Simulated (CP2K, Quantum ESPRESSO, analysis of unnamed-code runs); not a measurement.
**Levels of Ge_Si in SiO2 (P3_121), rung by rung (CP2K)**

Question: at which Fermi levels does Ge_Si in SiO2 (P3_121) change its charge, and how much of the answer depends on the basis and the functional? The model is a cell of 72 host atoms with 1 Si taken out and 1 Ge put in.

Program: CP2K 2026.2. Level of theory: CP2K Gaussian and plane waves DFT, PBEsol, SR-DZVP basis, GTH potentials; charged supercells in a uniform background, point-charge correction with alignment at far sites; energies and band edges count from a defect-free reference that was run again at each level. Results are calculated unless marked as measured.

## 1. The structure

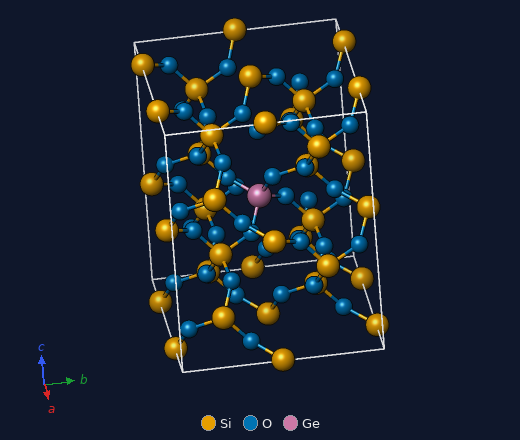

Start, viewed slightly off an axis; silicon orange, oxygen blue, germanium pink. Some periodic images of atoms are drawn too.

The cell holds 72 atoms: 23 Si, 48 O and 1 Ge. Its edges and angles: a = 9.830 Å, b = 8.513 Å, c = 10.863 Å, α = 90.0°, β = 90.0°, γ = 90.0°. It derives from SiO2 (space group P3_121). Nearest the centre at fractional (0.481, 0.500, 0.665): Ge24 at 0.00 Å, O30 at 1.63 Å, O32 at 1.63 Å, O63 at 1.63 Å, O69 at 1.63 Å, Si57 at 3.04 Å, Si20 at 3.05 Å, Si55 at 3.05 Å.

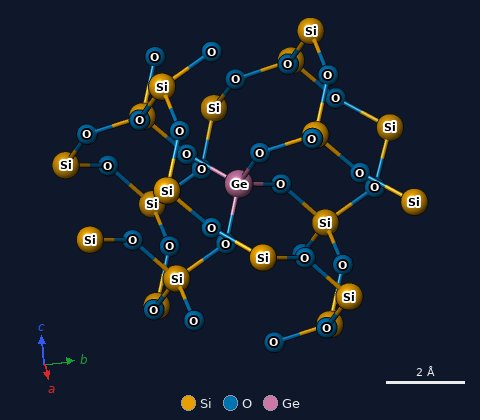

The atoms within 5 Å of the centre.

Screening for the image-charge correction: ε∞ = (2.46, 2.46, 2.49), ε0 = (4.57, 4.57, 4.79), from a response run on this crystal (DFPT, PBEsol, Quantum ESPRESSO) at that run's own cell.

The cell's shortest repeat is 8.5 Å.

The lattice is that of the generated start and is not relaxed at this level, so the cell is under some stress. The defect cells started from host positions that belonged to a slightly different cell and were relaxed from there (far atoms can keep part of that offset, which is not corrected); the defect-free reference was therefore run again, with its atoms relaxed in this cell from the symmetric sites after random displacements of about 0.02 Å, and all energies, band edges, site potentials and the largest displacements by state count from it. The distances above are those of the first positions.

## 2. Band edges

Levels are counted from the valence top, which comes from the defect-free supercell, zone centre alone; the energy of the host comes from the defect-free supercell at the defects' own k-points, so that the host's part of the sampling error cancels.

The reference run again (same program, basis, grids and k-point as the defect cells; input and log not shown here) gives a total energy of -23541.482 eV, 0.899 eV below the mismatched cell, a highest filled level at 1.476 eV and a lowest empty one at 8.099 eV on its own zero.

The gap at this level is 6.62 eV. The plane-wave run of the sampling test gives 5.89 eV with the same functional, on its own k-points and positions; whether basis, potentials, k-points or positions make the difference was not traced.

Test of the sampling: at the zone centre alone the host's energy lies under 1 meV an atom above its value on a dense mesh of the primitive cell, both taken in plane waves, close enough for the relaxations.

## 3. Relaxing each charge state

Each state starts from the atoms near the defect displaced at random, so that no symmetry of the ideal site is imposed. An odd electron count needs spin polarisation, and the total moment is held fixed to keep the state apart from its neighbours in spin. Charge −1 is shown in full.

Input file defect.inp:

```
&GLOBAL
  PROJECT defect
  RUN_TYPE GEO_OPT
  PRINT_LEVEL LOW
&END GLOBAL
&FORCE_EVAL
  METHOD QS
  &DFT
    BASIS_SET_FILE_NAME BASIS_MOLOPT
    POTENTIAL_FILE_NAME GTH_POTENTIALS
    UKS T
    MULTIPLICITY 2
    CHARGE -1
    &MGRID
      CUTOFF 500
      REL_CUTOFF 45
      NGRIDS 5
    &END MGRID
    &QS
      METHOD GPW
      EPS_DEFAULT 1.0E-10
      EXTRAPOLATION USE_PREV_P
    &END QS
    &SCF
      SCF_GUESS ATOMIC
      EPS_SCF 1.0E-5
      MAX_SCF 150
      ADDED_MOS 16 16
      CHOLESKY OFF
      EPS_EIGVAL 1.0E-7
      &DIAGONALIZATION ON
        ALGORITHM STANDARD
      &END DIAGONALIZATION
      &MIXING ON
        METHOD BROYDEN_MIXING
        ALPHA 0.2
        BETA 1.5
        NBUFFER 8
      &END MIXING
      &SMEAR ON
        METHOD FERMI_DIRAC
        ELECTRONIC_TEMPERATURE [K] 116.045
        FIXED_MAGNETIC_MOMENT 1
      &END SMEAR
    &END SCF
    &XC
      &XC_FUNCTIONAL
        &GGA_X_PBE_SOL
        &END GGA_X_PBE_SOL
        &GGA_C_PBE_SOL
        &END GGA_C_PBE_SOL
      &END XC_FUNCTIONAL
    &END XC
    &PRINT
      &KPOINTS ON
      &END KPOINTS
      &MULLIKEN ON
        &EACH
          QS_SCF 0
          GEO_OPT 0
          CELL_OPT 0
          MD 0
        &END EACH
        ADD_LAST NUMERIC
      &END MULLIKEN
      &MO ON
        ENERGIES T
        OCCUPATION_NUMBERS T
        &EACH
          QS_SCF 0
          GEO_OPT 0
          CELL_OPT 0
          MD 0
        &END EACH
        ADD_LAST NUMERIC
      &END MO
      &E_DENSITY_CUBE ON
        STRIDE 2 2 2
        &EACH
          QS_SCF 0
          GEO_OPT 0
          CELL_OPT 0
          MD 0
        &END EACH
        ADD_LAST NUMERIC
      &END E_DENSITY_CUBE
      &V_HARTREE_CUBE ON
        STRIDE 2 2 2
        &EACH
          QS_SCF 0
          GEO_OPT 0
          CELL_OPT 0
          MD 0
        &END EACH
        ADD_LAST NUMERIC
      &END V_HARTREE_CUBE
    &END PRINT
  &END DFT
  &SUBSYS
    &CELL
      A 9.8299324000 0.0000000000 0.0000000000
      B 0.0000000000 8.5129712000 0.0000000000
      C 0.0000000000 0.0000000000 10.8626022000
      PERIODIC XYZ
    &END CELL
    &COORD
      Si  1.3490129861 2.3044293028 0.0259415667
      Si  3.7539189609 6.5210112443 0.0621830813
      Si  1.3455539861 6.2035273028 3.6282905667
      Si  3.7735729295 1.9577146195 3.5883980615
      Si  2.2813249861 0.0355733028 1.8295735667
      Si  4.7282849861 4.2581953028 1.8286345667
      O   0.4131399861 1.7474973028 4.2041015667
      O   2.8618488667 5.9806180731 4.2543962490
      O   0.8083639861 3.7261913028 0.6076215667
      O   3.2172789861 7.9431663028 0.6019725667
      O   1.3270969861 7.2944023028 2.4098355667
      O   3.7793329861 3.0691723028 2.4094835667
      O   1.3339099861 1.2324703028 1.2586085667
      O   3.7840059861 5.4582083028 1.2594855667
      O   0.8113239861 4.7775493028 3.0464335667
      O   3.2250419861 0.5612353028 3.0557425667
      O   0.4064669861 6.7440453028 4.8507695667
      O   2.8202513621 2.5586017665 4.8294606842
      Si  1.3559166519 2.3261464419 5.4702357749
      Si  3.7883149831 6.5655700056 5.4633308294
      Si  1.3651632804 6.2439568161 9.0491459990
      Si  3.8026292768 1.9982498482 8.9825870315
      Si  2.2786759861 0.0394003028 7.2301075667
      Ge  4.7143746585 4.2941891999 7.2587689710
      O   0.4134089861 1.7515703028 9.6057455667
      O   2.8360123914 5.9459341193 9.6466518450
      O   0.7373800523 3.7036403502 6.0356687032
      O   3.2156180754 7.8971291278 5.9921267245
      O   1.3265539861 7.2964283028 7.8104935667
      O   3.8291811118 3.0801717457 7.8054024588
      O   1.3323029861 1.2386633028 6.6611735667
      O   3.7987324277 5.4395523605 6.7020318070
      O   0.8526472129 4.7930121442 8.4220947696
      O   3.2140900168 0.5545057552 8.4066451761
      O   0.4089659861 6.7421393028 10.2522595667
      O   2.8629463618 2.4780216585 10.2361158566
      Si  6.2677777093 2.3418730952 0.0203103746
      Si  8.6614439861 6.5145433028 0.0311445667
      Si  6.2197549333 6.1609061613 3.6491017030
      Si  8.6663439861 1.9816093028 3.6256465667
      Si  7.1798829861 0.0351293028 1.8274695667
      Si  9.6103179861 4.2498833028 1.8287575667
      O   5.2840457579 1.7383701968 4.2532227822
      O   7.7269679861 5.9675403028 4.2089555667
      O   5.6921386518 3.7486720698 0.6385264180
      O   8.1212119861 7.9401023028 0.6057045667
      O   6.2265129861 7.2930893028 2.4065445667
      O   8.6419489861 3.0726023028 2.4073995667
      O   6.2370719861 1.2356653028 1.2591795667
      O   8.6386859861 5.4249963028 1.2510465667
      O   5.7038884727 4.7457973165 3.0660907859
      O   8.1248449861 0.5556323028 3.0536875667
      O   5.3153924701 6.7995233465 4.8457633915
      O   7.7399194932 2.5374517507 4.9039132169
      Si  6.2507955719 2.3507776745 5.4402853929
      Si  8.6584889861 6.5234203028 5.4293645667
      Si  6.2762508350 6.2214352656 9.0221108216
      Si  8.6654579861 1.9839343028 9.0269505667
      Si  7.1789829861 0.0356643028 7.2291405667
      Si  9.5954779861 4.2599863028 7.2316885667
      O   5.3116941922 1.7857645614 9.6350662978
      O   7.7841537388 5.9545798756 9.6134342704
      O   5.7097534114 3.6960722803 5.9936881665
      O   8.1191469861 7.9472923028 6.0042135667
      O   6.2461261567 7.2795491120 7.7643798969
      O   8.6514626569 3.0357951362 7.8325287678
      O   6.2196864107 1.1969024085 6.6347479027
      O   8.6375008052 5.4674421320 6.6159784433
      O   5.7023553070 4.8172326697 8.4723586387
      O   8.1251519861 0.5573923028 8.4542815667
      O   5.2548022960 6.7655987497 10.2360351504
      O   7.7412589861 2.5305013028 10.2569925667
    &END COORD
    &KIND Si
      BASIS_SET DZVP-MOLOPT-SR-GTH-q4
      POTENTIAL GTH-PBE-q4
    &END KIND
    &KIND O
      BASIS_SET DZVP-MOLOPT-SR-GTH-q6
      POTENTIAL GTH-PBE-q6
    &END KIND
    &KIND Ge
      BASIS_SET DZVP-MOLOPT-SR-GTH-q4
      POTENTIAL GTH-PBE-q4
    &END KIND
    &PRINT
      &ATOMIC_COORDINATES ON
      &END ATOMIC_COORDINATES
      &CELL ON
      &END CELL
    &END PRINT
  &END SUBSYS
  &PRINT
    &FORCES ON
    &END FORCES
  &END PRINT
&END FORCE_EVAL
&MOTION
  &GEO_OPT
    OPTIMIZER BFGS
    MAX_ITER 80
    MAX_FORCE [eV*angstrom^-1] 0.04
    RMS_FORCE [eV*angstrom^-1] 0.04
    MAX_DR 5.0E-2
    RMS_DR 3.0E-2
  &END GEO_OPT
  &PRINT
    &TRAJECTORY ON
    &END TRAJECTORY
    &CELL ON
    &END CELL
    &FORCES ON
    &END FORCES
    &RESTART OFF
    &END RESTART
    &RESTART_HISTORY OFF
    &END RESTART_HISTORY
  &END PRINT
&END MOTION
```

Launch:

```sh
$ OMP_NUM_THREADS=1 cp2k.psmp -i defect.inp -o defect.out
```

Numbers of over 12 decimals in the logs are rounded to 6 here.

The log of the run:

```text
CP2K| version string:                                       CP2K version 2026.2
 CP2K| Input file name                                                defect.inp

[...]
GLOBAL| Basis set file name                                        BASIS_MOLOPT
 GLOBAL| Potential file name                                      GTH_POTENTIALS
[...]
GLOBAL| Project name                                                     defect
 GLOBAL| Run type                                                        GEO_OPT
[...]
GLOBAL| Total number of message passing processes                             1
 GLOBAL| Number of threads for this process                                    1
[...]
CELL| Volume [angstrom^3]:                                           909.003532
 CELL| Vector a [angstrom]:       9.830     0.000     0.000   |a| =     9.829932
 CELL| Vector b [angstrom]:       0.000     8.513     0.000   |b| =     8.512971
 CELL| Vector c [angstrom]:       0.000     0.000    10.863   |c| =    10.862602
 CELL| Angle (b,c), alpha [degree]:                                    90.000000
 CELL| Angle (a,c), beta  [degree]:                                    90.000000
 CELL| Angle (a,b), gamma [degree]:                                    90.000000
 CELL| Numerically orthorhombic:                                             YES
 CELL| Periodicity                                                           XYZ

[...]
TOTAL NUMBERS AND MAXIMUM NUMBERS

  Total number of            - Atomic kinds:                                   3
                             - Atoms:                                         72
                             - Shell sets:                                    72
                             - Shells:                                       360
                             - Primitive Cartesian functions:                336
                             - Cartesian basis functions:                   1008
                             - Spherical basis functions:                    936

  Maximum angular momentum of- Orbital basis functions:                        2
                             - Local part of the GTH pseudopotential:          2
                             - Non-local part of the GTH pseudopotential:      4

 MODULE QUICKSTEP: ATOMIC COORDINATES IN ANGSTROM

   Atom Kind Element         X             Y             Z       Z(eff)     Mass
[... as in the input ...]

 SCF PARAMETERS         Density guess:                                    ATOMIC
                        --------------------------------------------------------
                        max_scf:                                             150
                        max_scf_history:                                       0
                        max_diis:                                              4
                        --------------------------------------------------------
                        eps_scf:                                        1.00E-05
                        eps_scf_history:                                0.00E+00
                        eps_diis:                                       1.00E-01
                        eps_eigval:                                     1.00E-07
                        --------------------------------------------------------
                        level_shift [a.u.]:                             0.000000
                        added MOs                                        16   16
                        --------------------------------------------------------
                        Mixing method:                            BROYDEN_MIXING
                                                charge density mixing in g-space
                        --------------------------------------------------------
                        Smear method:                                FERMI_DIRAC
                        Electronic temperature [K]:                        116.0
[...]
Spin 2

 Number of electrons:                                                        192
 Number of occupied orbitals:                                                192
 Number of molecular orbitals:                                               208

 Number of orbital functions:                                                936
 Number of independent orbital functions:                                    936

 SCF WAVEFUNCTION OPTIMIZATION

  Step     Update method    Convergence         Total energy    Change
  ------------------------------------------------------------------------------
     1 Broy./Diag. 0.20E+00     0.00002406      -864.7492805225 -8.65E+02
     2 Broy./Diag. 0.20E+00     0.00000417      -864.7491993145  8.12E-05

  *** SCF run converged in     2 steps ***

  Electronic density on regular grids:       -384.9999999983        0.0000000017
  Core density on regular grids:              383.9999999753       -0.0000000247
  Total charge density on r-space grids:       -1.0000000230
  Total charge density g-space grids:          -1.0000000230

  Overlap energy of the core charge distribution:               6.62539e-07
  Self energy of the core charge distribution:              -2237.550130
  Core Hamiltonian energy:                                    630.227785
  Hartree energy:                                             941.618695
  Exchange-correlation energy:                               -199.045550
  Electronic entropic energy:                                  -0.000000
  Fermi energy:                                                 0.262219

  Total energy:                                              -864.749199
  Total energy (extrapolated to T->0):                       -864.749199

 MO| ALPHA EIGENVALUES AND OCCUPATION NUMBERS
 MO|
 MO|  Index      Eigenvalue [a.u.]        Eigenvalue [eV]             Occupation
 [... lower levels ...]
 MO|    184               0.045970               1.250902               1.000000
 MO|    185               0.047630               1.296077               1.000000
 MO|    186               0.049978               1.359963               1.000000
 MO|    187               0.051616               1.404547               1.000000
 MO|    188               0.053027               1.442949               1.000000
 MO|    189               0.060363               1.642561               1.000000
[...]
MO| Sum:                                                             193.000000
 MO| E(Fermi):            0.291427 a.u.          7.930121 eV
 MO| Band gap:            0.081491 a.u.          2.217494 eV

 MO| BETA EIGENVALUES AND OCCUPATION NUMBERS
 MO|
 MO|  Index      Eigenvalue [a.u.]        Eigenvalue [eV]             Occupation
 [... lower levels ...]
[...]
MO|    206               0.382136              10.398461               0.000000
 MO|    207               0.383267              10.429224               0.000000
 MO|    208               0.383628              10.439060               0.000000
 MO| Sum:                                                             192.000000
 MO| E(Fermi):            0.233011 a.u.          6.340541 eV
 MO| Band gap:            0.169451 a.u.          4.610984 eV

  Integrated spin density:                                          1.0000000000
  Integrated absolute spin density:                                 1.0481545895

 The sum of alpha and beta density is written in Cube    file format to the file:

 defect-ELECTRON_DENSITY-1_18.cube

 The spin density is written in Cube    file format to the file:

 defect-SPIN_DENSITY-1_18.cube

 !-----------------------------------------------------------------------------!
                     Mulliken Population Analysis

 #  Atom  Element  Kind  Atomic population (alpha,beta) Net charge  Spin moment
       1     Si       1         1.569361     1.567898     0.862741     0.001463
       2     Si       1         1.566053     1.563665     0.870282     0.002388
       3     Si       1         1.569034     1.567472     0.863494     0.001561
       4     Si       1         1.567162     1.564821     0.868017     0.002341
       5     Si       1         1.572724     1.571024     0.856253     0.001700
       6     Si       1         1.573180     1.571266     0.855554     0.001914
[...]
70     O        2         3.219703     3.219768    -0.439471    -0.000065
      71     O        2         3.229327     3.228039    -0.457366     0.001288
      72     O        2         3.223565     3.223450    -0.447014     0.000115
 # Total charge and spin      193.000000   192.000000    -1.000000     1.000000

 !-----------------------------------------------------------------------------!

 ENERGY| Total FORCE_EVAL ( QS ) energy [hartree]           -864.749199
```

Run time: 77 min. Hardware: 1 thread of Arm Neoverse V1, shared host; peak memory 2.8 GiB.

The trajectory file begins after the first move, so step 0 below is not the start; the moves count from the displaced start. The last entry is the final structure solved once more.

Step by step:

| step | energy less that of the first step (eV) |
| --- | --- |
| 0 | 0.0000 |
| 1 | -1.2272 |
| 2 | -1.6296 |
| 3 | -1.8242 |
| 4 | -1.9374 |
| 5 | -1.9907 |
| 6 | -2.0029 |
| 7 | -2.0113 |
| 8 | -2.0178 |
| 9 | -2.0207 |
| 10 | -2.0317 |
| 11 | -2.0392 |
| 12 | -2.0438 |
| 13 | -2.0480 |
| 14 | -2.0524 |
| 15 | -2.0538 |
| 16 | -2.0549 |
| 17 | -2.0556 |
| 18 | -2.0534 |

The atoms that moved most (Å, the mean shift of all atoms taken out):

| atom | dx | dy | dz | length |
| --- | --- | --- | --- | --- |
| O32 | -0.304 | 0.172 | -0.048 | 0.353 |
| O69 | 0.041 | -0.048 | 0.309 | 0.315 |
| O30 | -0.260 | -0.159 | 0.013 | 0.305 |
| O63 | 0.089 | 0.045 | -0.270 | 0.288 |
| O54 | 0.062 | -0.182 | -0.092 | 0.213 |
| O28 | -0.023 | 0.204 | -0.047 | 0.211 |
| O8 | -0.030 | 0.136 | -0.136 | 0.195 |
| O71 | 0.061 | 0.126 | 0.111 | 0.178 |

Neighbours of Ge24 at the end:

| atom | distance (Å) |
| --- | --- |
| O30 | 1.884 |
| O32 | 1.899 |
| O69 | 1.918 |
| O63 | 1.926 |
| Si20 | 3.126 |
| Si57 | 3.137 |
| Si55 | 3.157 |
| Si22 | 3.161 |

Energies on the run's own zero. States near gap, by row:

| spin | k | band | energy (eV) | filled by count |
| --- | --- | --- | --- | --- |
| up | 0 | 189 | 1.643 | 1 |
| up | 0 | 190 | 1.682 | 1 |
| up | 0 | 191 | 1.76 | 1 |
| up | 0 | 192 | 1.956 | 1 |
| up | 0 | 193 | 6.032 | 1 |
| up | 0 | 194 | 8.249 | 0 |
| up | 0 | 195 | 9.208 | 0 |
| up | 0 | 196 | 9.3 | 0 |
| up | 0 | 197 | 9.368 | 0 |
| down | 0 | 188 | 1.464 | 1 |
| down | 0 | 189 | 1.734 | 1 |
| down | 0 | 190 | 1.778 | 1 |
| down | 0 | 191 | 1.863 | 1 |
| down | 0 | 192 | 2.048 | 1 |
| down | 0 | 193 | 6.659 | 0 |
| down | 0 | 194 | 8.286 | 0 |
| down | 0 | 195 | 9.277 | 0 |
| down | 0 | 196 | 9.378 | 0 |

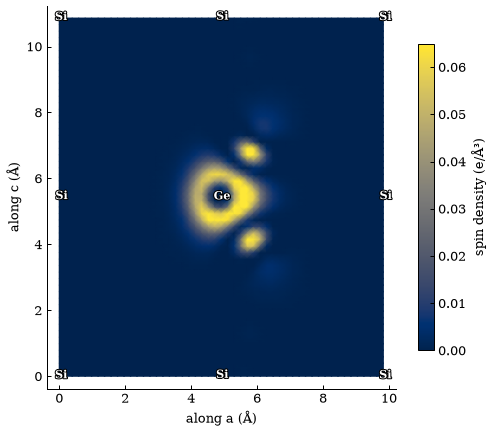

Spin density in the ac plane at fractional y = 0.500, through the centre, with atoms of Si and Ge within 0.45 Å of it.

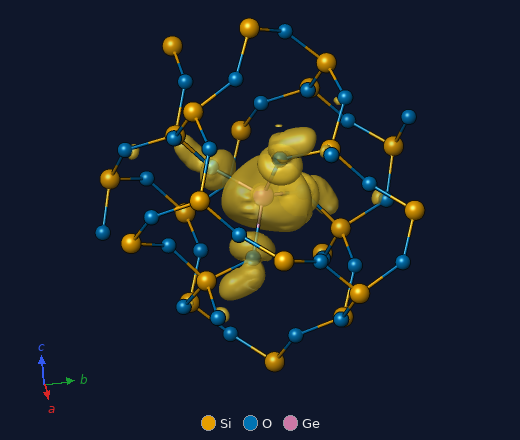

Surface of spin density = 0.018 e/Å³, which holds about 70 % of the integral of its size. Atoms within 5.5 Å of the centre are drawn.

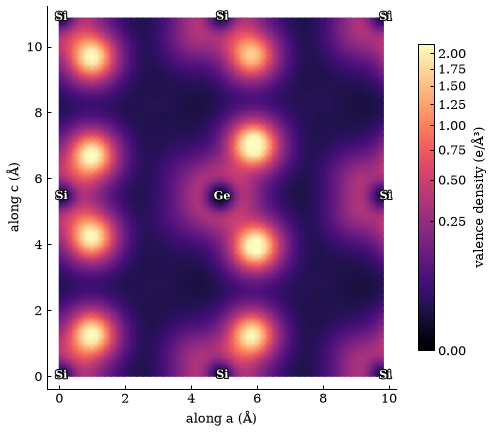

Valence density in the ac plane at fractional y = 0.500, through the centre, with atoms of Si and Ge within 0.45 Å of it. It is the smooth field of the valence electrons, not physical close to the nuclei. The colour scale is stretched toward low values.

The states that were run, at the zone centre alone, on 1 thread of Arm Neoverse V1, shared host:

| charge | moment (μB) | outcome | structures computed | largest displacement of a host atom from its site (Å) | lowest empty less highest filled level (eV) | time |
| --- | --- | --- | --- | --- | --- | --- |
| 0 | 0 | converged | 9 | 0.14 | 5.79 | 15 min |
| +1 | 1 | not converged | - | - | - | 44 min |
| −1 | 1 | converged | 19 | 0.34 | 0.63 | 77 min |

Against the host's sites the lattice moves most at charge −1 (0.34 Å); the smallest move among the states is 0.14 Å.

(Continued in part 2 of 2.)

[Logs are printed without paths, hosts, clocks, repeated set-up lines and the standing remarks that a program may print on its own settings, such as how far it seeks lower states.]

[Hosts, paths, dates, database ids (printed as entryN), source tags and the programs' standing remarks are cut or masked in the printed files.]

[For some hosts the program warned that the k-mesh of the response run may be too coarse for force constants and the static dielectric constant; such warnings are not shown here.]

[Charge tables in the logs are Mulliken or Hirshfeld populations, whose sizes and signs can differ; where basis functions stand at a vacancy, SIESTA counts their charge against the missing atom's valence.]

[In relaxation paths of CP2K, step 0 can be the structure after the first move, since the trajectory file begins there, and the last row can be the final structure solved once more.]

[This study's Quantum ESPRESSO runs used version 7.5.]
